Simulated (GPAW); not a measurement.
# How AlN absorbs light

AlN (space group P6₃mc, No. 186), with a = 3.113 Å and c = 4.981 Å. GPAW computed the response with LDA, with local fields in the random-phase approximation (RPA), on a mesh of 18 × 18 × 12 k-points, with Lorentzian lines of 0.20 eV full width, widened afterwards by a Gaussian of 0.39 eV to dampen the ripples of the k-mesh. The curve follows from the dielectric function for the field along the optic axis.

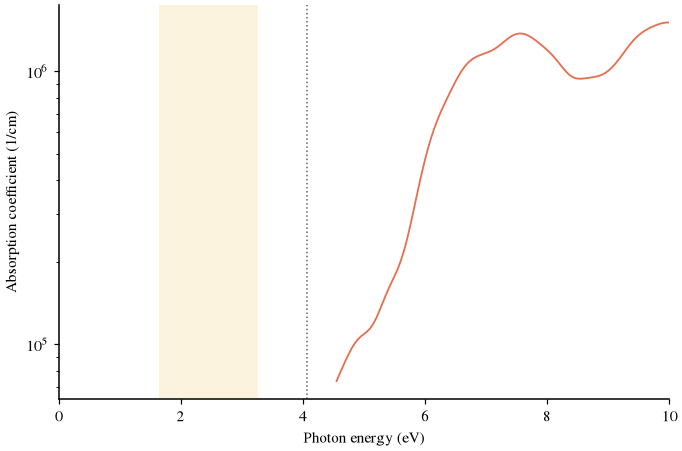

The dotted line marks the smallest vertical gap on the mesh, 4.07 eV. The absorption curve is drawn from 4.5 eV on, since nearer the gap the width of the lines shapes it. At 5.5 eV the coefficient is 180000 per cm, so the intensity falls to 1/e within 56.2 nm. Visible light is shaded. All of it lies below the calculated gap, so a perfect crystal would be colourless at this level.

Small bumps, above all near the onset, can be left over from the k-mesh. The attraction between electron and hole is left out; it would move strength to lower energies. Since LDA tends to underestimate gaps, a measured spectrum probably starts at higher energy, and what the run absorbs below the true gap is an error of the functional.

Wall times in the study that this comes from, which may hold more runs than are used here (GPAW, LDA, AlN, 4 atoms, cutoff 450 eV), all on 1 thread of Arm Neoverse V2, shared host:

| run | k-mesh | local-field cutoff | wall time |
| --- | --- | --- | --- |
| SCF | 8×8×5 | – | 6.3 s |
| states at fixed density | 18×18×12 | – | 2.9 min |
| dielectric function | 18×18×12 | 60 eV | 9.4 s |

Each time is that of one step. Some steps read the files of earlier runs, which need not all be listed here.
